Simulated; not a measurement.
Molecular dynamics, with input and output: C6H12O (part 1 of 3)

C6H12O, computed with RKS revPBE/6-31G*.

The geometry comes from this level: PBE0-D4/def2-TZVP. Figures and captions count atoms from 1; the log counts them from 0 in places.

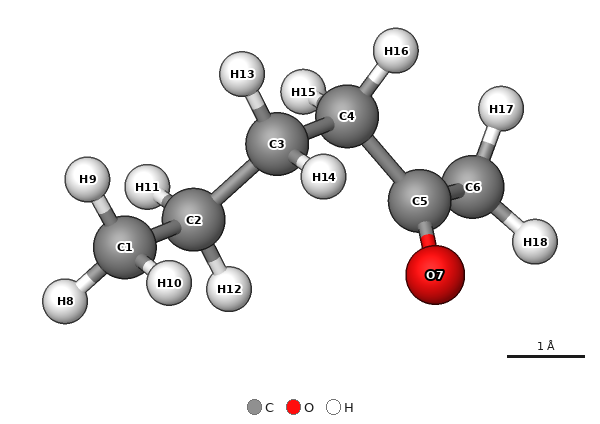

Fig. 1: The input geometry (ball-and-stick view, seen at a tilt; atoms are numbered from 1 in the order of the input).

## The input
```yaml
crystal:
  periodic: [false, false, false]
  atoms:
    - {symbol: C, position_ang: [-0.311786, -2.588632, 1.298758]}
    - {symbol: C, position_ang: [-0.048023, -1.487322, 0.287549]}
    - {symbol: C, position_ang: [-0.893863, -0.248487, 0.538414]}
    - {symbol: C, position_ang: [-0.631378, 0.865716, -0.456025]}
    - {symbol: C, position_ang: [0.698218, 1.563849, -0.274235]}
    - {symbol: C, position_ang: [1.145838, 2.442819, -1.411329]}
    - {symbol: O, position_ang: [1.359943, 1.435411, 0.726129]}
    - {symbol: H, position_ang: [0.298565, -3.472154, 1.098767]}
    - {symbol: H, position_ang: [-1.360914, -2.898311, 1.282460]}
    - {symbol: H, position_ang: [-0.083468, -2.249763, 2.312881]}
    - {symbol: H, position_ang: [-0.247240, -1.860513, -0.724572]}
    - {symbol: H, position_ang: [1.009980, -1.209895, 0.315705]}
    - {symbol: H, position_ang: [-1.954419, -0.519765, 0.502232]}
    - {symbol: H, position_ang: [-0.695856, 0.125967, 1.547189]}
    - {symbol: H, position_ang: [-0.702546, 0.506608, -1.489957]}
    - {symbol: H, position_ang: [-1.394424, 1.651547, -0.374147]}
    - {symbol: H, position_ang: [0.324298, 3.062780, -1.778725]}
    - {symbol: H, position_ang: [1.981709, 3.066360, -1.099156]}
    - {symbol: H, position_ang: [1.463668, 1.809385, -2.245540]}
basis:
  gaussian: {orbitals: "6-31G*"}
hamiltonian: {xc: {name: revPBE}}
md: {timestep: 0.5 fs, n_steps: 50, ensemble: nve, temperature: 300, initial_velocities: maxwell_boltzmann, seed: 781}
```

Hardware: 2 CPU threads, shared host.

Launched with:
```bash
dft run in.yaml --threads 2 --pin off --events-out ev --progress --plain --max-ram 32768MiB --backend cpu
```

## Log
```
Functional definition: revPBE
  name "revPBE"
  cite "Zhang & Yang, Phys. Rev. Lett. 80, 890 (1998) doi:10.1103/PhysRevLett.80.890"
  cite "Perdew, Burke & Ernzerhof, Phys. Rev. Lett. 77, 3865 (1996) doi:10.1103/PhysRevLett.77.3865"
  parameter kappa = 1.245
  parameter beta = 0.06672455060314922
  exchange = pbe_x(kappa = kappa, mu = beta*pi^2/3)
  correlation = pbe_c(beta = beta)
1665 factors; their error is unknown
mean field evaluation 1: about -8448.1685 eV, gradient 7.9e1 eV
mean field evaluation 2: about -8428.1700 eV, gradient 1.2e2 eV
mean field evaluation 4: about -8462.5168 eV, gradient 6.5e0 eV
mean field evaluation 8: about -8462.5981 eV, gradient 1.3e-1 eV
mean field evaluation 16: about -8462.4717 eV, gradient 6.7e-4 eV
mean field -8462.47170356 eV, -310.9900990366 hartree, gradient 3.9e-5 eV, S^2 0.000000; 0 other end points of the search recorded, 0 dependent functions left out
the calculation of the forces begins
reference -8462.47173637 eV, -310.9901002423 hartree; 28, 28 occupied and 101, 101 virtual orbitals, 1665 factors
md step     0: t =     0.00 fs  T =   300.0 K  F+E_penalty+E_count = -8462.47170356 eV  E_kin = 0.659226 eV  conserved = -8461.81247757 eV  (30 SCF iters)
these checks for a lower state are left out or cut short: starts, cluster_reference, orbital_swaps, neighbouring_geometries, increment
1665 factors; their error is unknown
mean field -8462.46459201 eV, -310.9898376919 hartree, gradient 1.6e-5 eV, S^2 0.000000; 0 other end points of the search recorded, 0 dependent functions left out
the calculation of the forces begins
reference -8462.46462486 eV, -310.9898388990 hartree; 28, 28 occupied and 101, 101 virtual orbitals, 1665 factors
md step     1: t =     0.50 fs  T =   296.8 K  F+E_penalty+E_count = -8462.46459201 eV  E_kin = 0.652204 eV  conserved = -8461.81238842 eV  (32 SCF iters)
[... from here on the SCF iterations and repeated set-up lines of each step are left out, up to the last step ...]
md step     2: t =     1.00 fs  T =   280.7 K  F+E_penalty+E_count = -8462.42877487 eV  E_kin = 0.616910 eV  conserved = -8461.81186495 eV  (32 SCF iters)
md step     3: t =     1.50 fs  T =   255.4 K  F+E_penalty+E_count = -8462.37234836 eV  E_kin = 0.561241 eV  conserved = -8461.81110783 eV  (32 SCF iters)
md step     4: t =     2.00 fs  T =   226.0 K  F+E_penalty+E_count = -8462.30704143 eV  E_kin = 0.496652 eV  conserved = -8461.81038910 eV  (32 SCF iters)
md step     5: t =     2.50 fs  T =   197.6 K  F+E_penalty+E_count = -8462.24407351 eV  E_kin = 0.434155 eV  conserved = -8461.80991825 eV  (32 SCF iters)
md step     6: t =     3.00 fs  T =   173.5 K  F+E_penalty+E_count = -8462.19092749 eV  E_kin = 0.381176 eV  conserved = -8461.80975191 eV  (32 SCF iters)
md step     7: t =     3.50 fs  T =   155.0 K  F+E_penalty+E_count = -8462.15038039 eV  E_kin = 0.340571 eV  conserved = -8461.80980895 eV  (32 SCF iters)
md step     8: t =     4.00 fs  T =   141.8 K  F+E_penalty+E_count = -8462.12162096 eV  E_kin = 0.311660 eV  conserved = -8461.80996114 eV  (32 SCF iters)
md step     9: t =     4.50 fs  T =   132.9 K  F+E_penalty+E_count = -8462.10216144 eV  E_kin = 0.292043 eV  conserved = -8461.81011800 eV  (32 SCF iters)
md step    10: t =     5.00 fs  T =   127.0 K  F+E_penalty+E_count = -8462.08929057 eV  E_kin = 0.279041 eV  conserved = -8461.81024998 eV  (32 SCF iters)
md step    11: t =     5.50 fs  T =   123.0 K  F+E_penalty+E_count = -8462.08067192 eV  E_kin = 0.270315 eV  conserved = -8461.81035741 eV  (32 SCF iters)
md step    12: t =     6.00 fs  T =   120.2 K  F+E_penalty+E_count = -8462.07448244 eV  E_kin = 0.264055 eV  conserved = -8461.81042767 eV  (32 SCF iters)
md step    13: t =     6.50 fs  T =   118.0 K  F+E_penalty+E_count = -8462.06968717 eV  E_kin = 0.259270 eV  conserved = -8461.81041729 eV  (32 SCF iters)
md step    14: t =     7.00 fs  T =   116.7 K  F+E_penalty+E_count = -8462.06669722 eV  E_kin = 0.256424 eV  conserved = -8461.81027294 eV  (32 SCF iters)
md step    15: t =     7.50 fs  T =   117.5 K  F+E_penalty+E_count = -8462.06808776 eV  E_kin = 0.258105 eV  conserved = -8461.80998322 eV  (32 SCF iters)
md step    16: t =     8.00 fs  T =   122.4 K  F+E_penalty+E_count = -8462.07862246 eV  E_kin = 0.268994 eV  conserved = -8461.80962852 eV  (32 SCF iters)
md step    17: t =     8.50 fs  T =   134.0 K  F+E_penalty+E_count = -8462.10389204 eV  E_kin = 0.294508 eV  conserved = -8461.80938420 eV  (32 SCF iters)
md step    18: t =     9.00 fs  T =   153.9 K  F+E_penalty+E_count = -8462.14759007 eV  E_kin = 0.338141 eV  conserved = -8461.80944904 eV  (50 SCF iters)
md step    19: t =     9.50 fs  T =   181.4 K  F+E_penalty+E_count = -8462.20853545 eV  E_kin = 0.398610 eV  conserved = -8461.80992587 eV  (31 SCF iters)
md step    20: t =    10.00 fs  T =   213.2 K  F+E_penalty+E_count = -8462.27920503 eV  E_kin = 0.468470 eV  conserved = -8461.81073471 eV  (32 SCF iters)
md step    21: t =    10.50 fs  T =   243.7 K  F+E_penalty+E_count = -8462.34703498 eV  E_kin = 0.535411 eV  conserved = -8461.81162350 eV  (32 SCF iters)
md step    22: t =    11.00 fs  T =   266.7 K  F+E_penalty+E_count = -8462.39828225 eV  E_kin = 0.586002 eV  conserved = -8461.81228036 eV  (32 SCF iters)
md step    23: t =    11.50 fs  T =   277.7 K  F+E_penalty+E_count = -8462.42278778 eV  E_kin = 0.610314 eV  conserved = -8461.81247414 eV  (32 SCF iters)
md step    24: t =    12.00 fs  T =   275.5 K  F+E_penalty+E_count = -8462.41750748 eV  E_kin = 0.605351 eV  conserved = -8461.81215646 eV  (32 SCF iters)
md step    25: t =    12.50 fs  T =   262.0 K  F+E_penalty+E_count = -8462.38725666 eV  E_kin = 0.575777 eV  conserved = -8461.81148010 eV  (32 SCF iters)
md step    26: t =    13.00 fs  T =   242.0 K  F+E_penalty+E_count = -8462.34239148 eV  E_kin = 0.531667 eV  conserved = -8461.81072420 eV  (32 SCF iters)
md step    27: t =    13.50 fs  T =   220.5 K  F+E_penalty+E_count = -8462.29458205 eV  E_kin = 0.484428 eV  conserved = -8461.81015409 eV  (32 SCF iters)
md step    28: t =    14.00 fs  T =   201.5 K  F+E_penalty+E_count = -8462.25275702 eV  E_kin = 0.442857 eV  conserved = -8461.80989968 eV  (32 SCF iters)
md step    29: t =    14.50 fs  T =   187.1 K  F+E_penalty+E_count = -8462.22103293 eV  E_kin = 0.411105 eV  conserved = -8461.80992789 eV  (31 SCF iters)
md step    30: t =    15.00 fs  T =   177.0 K  F+E_penalty+E_count = -8462.19908127 eV  E_kin = 0.388967 eV  conserved = -8461.81011471 eV  (32 SCF iters)
md step    31: t =    15.50 fs  T =   170.0 K  F+E_penalty+E_count = -8462.18394375 eV  E_kin = 0.373604 eV  conserved = -8461.81034023 eV  (32 SCF iters)
md step    32: t =    16.00 fs  T =   164.4 K  F+E_penalty+E_count = -8462.17188435 eV  E_kin = 0.361343 eV  conserved = -8461.81054175 eV  (32 SCF iters)
md step    33: t =    16.50 fs  T =   158.7 K  F+E_penalty+E_count = -8462.15947674 eV  E_kin = 0.348776 eV  conserved = -8461.81070114 eV  (32 SCF iters)
md step    34: t =    17.00 fs  T =   151.6 K  F+E_penalty+E_count = -8462.14404090 eV  E_kin = 0.333238 eV  conserved = -8461.81080315 eV  (32 SCF iters)
md step    35: t =    17.50 fs  T =   142.5 K  F+E_penalty+E_count = -8462.12399436 eV  E_kin = 0.313188 eV  conserved = -8461.81080637 eV  (32 SCF iters)
md step    36: t =    18.00 fs  T =   131.5 K  F+E_penalty+E_count = -8462.09952303 eV  E_kin = 0.288873 eV  conserved = -8461.81064961 eV  (32 SCF iters)
md step    37: t =    18.50 fs  T =   119.8 K  F+E_penalty+E_count = -8462.07344725 eV  E_kin = 0.263149 eV  conserved = -8461.81029857 eV  (32 SCF iters)
md step    38: t =    19.00 fs  T =   110.0 K  F+E_penalty+E_count = -8462.05160462 eV  E_kin = 0.241800 eV  conserved = -8461.80980468 eV  (32 SCF iters)
md step    39: t =    19.50 fs  T =   105.8 K  F+E_penalty+E_count = -8462.04190185 eV  E_kin = 0.232568 eV  conserved = -8461.80933433 eV  (32 SCF iters)
md step    40: t =    20.00 fs  T =   110.4 K  F+E_penalty+E_count = -8462.05168100 eV  E_kin = 0.242559 eV  conserved = -8461.80912155 eV  (32 SCF iters)
md step    41: t =    20.50 fs  T =   125.1 K  F+E_penalty+E_count = -8462.08416410 eV  E_kin = 0.274816 eV  conserved = -8461.80934791 eV  (32 SCF iters)
md step    42: t =    21.00 fs  T =   148.2 K  F+E_penalty+E_count = -8462.13578197 eV  E_kin = 0.325765 eV  conserved = -8461.81001725 eV  (32 SCF iters)
md step    43: t =    21.50 fs  T =   175.3 K  F+E_penalty+E_count = -8462.19620428 eV  E_kin = 0.385283 eV  conserved = -8461.81092113 eV  (32 SCF iters)
md step    44: t =    22.00 fs  T =   200.2 K  F+E_penalty+E_count = -8462.25154887 eV  E_kin = 0.439821 eV  conserved = -8461.81172753 eV  (32 SCF iters)
md step    45: t =    22.50 fs  T =   217.2 K  F+E_penalty+E_count = -8462.28943444 eV  E_kin = 0.477295 eV  conserved = -8461.81213944 eV  (32 SCF iters)
md step    46: t =    23.00 fs  T =   223.7 K  F+E_penalty+E_count = -8462.30350013 eV  E_kin = 0.491467 eV  conserved = -8461.81203309 eV  (32 SCF iters)
md step    47: t =    23.50 fs  T =   220.2 K  F+E_penalty+E_count = -8462.29530455 eV  E_kin = 0.483796 eV  conserved = -8461.81150814 eV  (32 SCF iters)
md step    48: t =    24.00 fs  T =   210.3 K  F+E_penalty+E_count = -8462.27283879 eV  E_kin = 0.462011 eV  conserved = -8461.81082777 eV  (32 SCF iters)
md step    49: t =    24.50 fs  T =   198.5 K  F+E_penalty+E_count = -8462.24656576 eV  E_kin = 0.436291 eV  conserved = -8461.81027464 eV  (32 SCF iters)
these checks for a lower state are left out or cut short: starts, cluster_reference, orbital_swaps, neighbouring_geometries, increment
1665 factors; their error is unknown
mean field -8462.22512554 eV, -310.9810374613 hartree, gradient 2.1e-5 eV, S^2 0.000000; 0 other end points of the search recorded, 0 dependent functions left out
the calculation of the forces begins
reference -8462.22515886 eV, -310.9810386859 hartree; 28, 28 occupied and 101, 101 virtual orbitals, 1665 factors
1665 factors; their error is unknown
mean field evaluation 416: about -8462.2251 eV, gradient 3.3e-2 eV
mean field -8462.22512554 eV, -310.9810374613 hartree, gradient 2.1e-5 eV, S^2 0.000000; 1 other end points of the search recorded, 0 dependent functions left out
the calculation of the forces begins
reference -8462.22515886 eV, -310.9810386859 hartree; 28, 28 occupied and 101, 101 virtual orbitals, 1665 factors
md step    50: t =    25.00 fs  T =   188.9 K  F+E_penalty+E_count = -8462.22512554 eV  E_kin = 0.415116 eV  conserved = -8461.81000943 eV  (51 SCF iters)
```

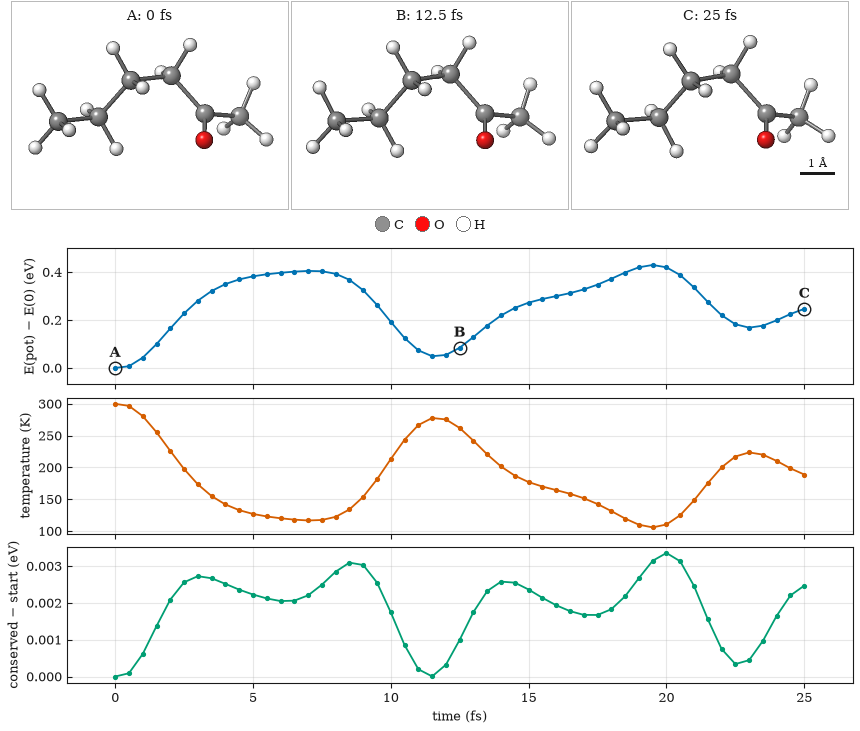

Fig. 2: Frames of the molecular dynamics (ball-and-stick, seen at a tilt) above the curves, on which the letters mark them. The trajectory kept here has 51 frames over 25 fs. The temperature starts at 300 K, ranges from 106 to 300 K and averages 175 K over the second half. The potential energy ends 0.247 eV above its first value. The conserved quantity stays within 0.0034 eV. After an unweighted best fit of the last frame on the first, the root-mean-square displacement is 0.14 Å, and H13 has moved furthest (0.30 Å).

```
Total energy: -8462.22515886 eV, -310.9810386859 hartree
Atom 0 at    -0.338511    -2.668168     1.221852 Å, force    -0.957265    -0.929147     0.664602 eV/Å
Atom 1 at    -0.027498    -1.473400     0.324689 Å, force     0.991384    -0.063105    -0.029847 eV/Å
Atom 2 at    -0.880849    -0.245987     0.621395 Å, force    -1.068841     0.661640     0.933740 eV/Å
Atom 3 at    -0.682613     0.872973    -0.455198 Å, force     0.284545     0.134180     0.134706 eV/Å
Atom 4 at     0.712464     1.614974    -0.278253 Å, force    -0.816841    -1.148882     0.413625 eV/Å
Atom 5 at     1.177248     2.405358    -1.512389 Å, force     0.657696     0.965833     2.625229 eV/Å
Atom 6 at     1.354125     1.488790     0.772859 Å, force    -0.185132     0.524301    -1.004146 eV/Å
Atom 7 at     0.239777    -3.597031     0.965136 Å, force    -0.137472     0.616591     0.154277 eV/Å
Atom 8 at    -1.438992    -2.975444     1.189717 Å, force     0.898581     0.361528    -0.232816 eV/Å
Atom 9 at    -0.173319    -2.419849     2.299264 Å, force     0.212014    -0.133715    -0.369502 eV/Å
Atom 10 at    -0.172032    -1.740843    -0.729731 Å, force    -0.099308    -0.250951    -0.327353 eV/Å
Atom 11 at     1.070146    -1.213876     0.409526 Å, force    -0.707425    -0.118374     0.028644 eV/Å
Atom 12 at    -1.973653    -0.591456     0.785844 Å, force     1.118559     0.642988    -0.672937 eV/Å
Atom 13 at    -0.599308     0.193528     1.627233 Å, force    -0.067956    -0.299574    -0.722916 eV/Å
Atom 14 at    -0.712114     0.461680    -1.497711 Å, force    -0.031444     0.069540     0.377909 eV/Å
Atom 15 at    -1.474674     1.669955    -0.443782 Å, force     0.255216    -0.365872     0.174259 eV/Å
Atom 16 at     0.373036     2.954089    -1.948467 Å, force    -1.016086     0.331263    -0.799044 eV/Å
Atom 17 at     1.896080     3.152360    -1.124500 Å, force     0.152494    -0.080590    -0.241507 eV/Å
Atom 18 at     1.682028     1.774636    -2.199795 Å, force     0.517282    -0.917652    -1.106924 eV/Å
Dipole moment:    -0.216929     0.083628    -0.447586 e Å
```

## Trajectory as extended XYZ (Å, eV, eV/Å), 25 of the 51 frames kept, from step=0 to step=50
```
19
Properties=species:S:1:pos:R:3:forces:R:3 step=0 time_fs=0.0 energy=-8462.47170 temperature=300.0
C    -0.3118   -2.5886    1.2988   -0.0042  -0.1451   0.0919
C    -0.0480   -1.4873    0.2875    0.1007  -0.0751  -0.0881
C    -0.8939   -0.2485    0.5384   -0.1536   0.0099   0.1007
C    -0.6314    0.8657   -0.4560   -0.2084   0.0321  -0.1659
C     0.6982    1.5638   -0.2742   -0.6696   0.1594  -1.0110
C     1.1458    2.4428   -1.4113    0.0485   0.1665  -0.2226
O     1.3599    1.4354    0.7261    1.1999  -0.1983   1.7754
H     0.2986   -3.4722    1.0988    0.2205  -0.3430  -0.0583
H    -1.3609   -2.8983    1.2825   -0.3740  -0.1353   0.0120
H    -0.0835   -2.2498    2.3129    0.0781   0.0936   0.3799
H    -0.2472   -1.8605   -0.7246   -0.0510  -0.1457  -0.3656
H     1.0100   -1.2099    0.3157    0.3688   0.0712   0.0010
H    -1.9544   -0.5198    0.5022   -0.3861  -0.0896   0.0035
H    -0.6959    0.1260    1.5472    0.0501   0.1388   0.3535
H    -0.7025    0.5066   -1.4900   -0.0884  -0.1280  -0.3724
H    -1.3944    1.6515   -0.3741   -0.3162   0.2619   0.0078
H     0.3243    3.0628   -1.7787   -0.2623   0.2635  -0.1824
H     1.9817    3.0664   -1.0992    0.3115   0.2434   0.0829
H     1.4637    1.8094   -2.2455    0.1358  -0.1802  -0.3424
```

Time and hardware: the run behind this (19 atoms in its input) needed 1.9 min of wall time on 2 threads of AMD EPYC 7R13. The machine was shared, so the time is rough. The program was a development build.
